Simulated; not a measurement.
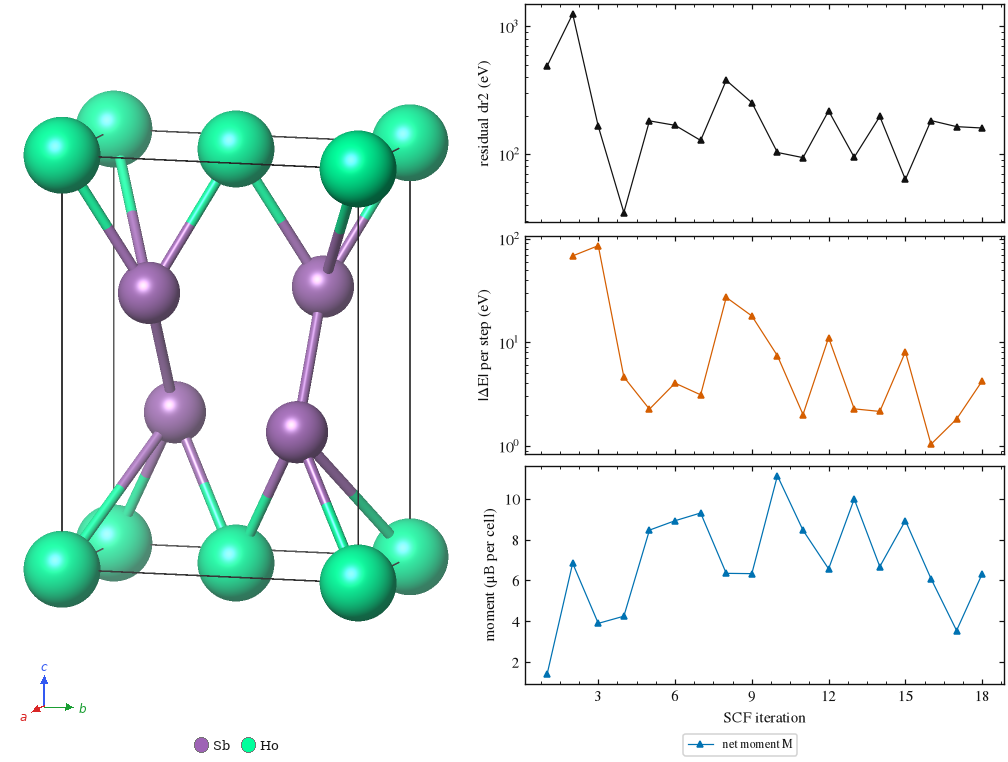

Beside the plot: the structure in its conventional cell.

Convergence history. SCF iterations of a calculation: density residual dr2, step-to-step change of the Harris–Foulkes energy, magnetic moments. HoSb2 (C222, 6 atoms in the cell); DFT, PBE+U, PAW, plane waves, scalar-relativistic; cutoff 420 eV, 4×8×4 k-mesh, Fermi–Dirac smearing of 0.1 eV, collinear spins, U = 6.5 eV on Ho f. Setting under test: the moments of the best typed start, symmetry off, no search for lower states. dr2 is the charge part; the magnetisation has a residual of its own.

It did not finish: the time limit cut it off after 18 iterations. After 1 sharp jump up on the way, the residual stalls around 200 from about step 5 on. The residual starts near 500 and ends near 160 eV. The net moment doesn't settle. Over the last points it still swings between 3.5 and 10.0 μB per cell.

The run behind this (6 atoms in its input) was stopped at its time limit after 5.2 min of wall time on 2 threads (processor not recorded). The program was a development build.
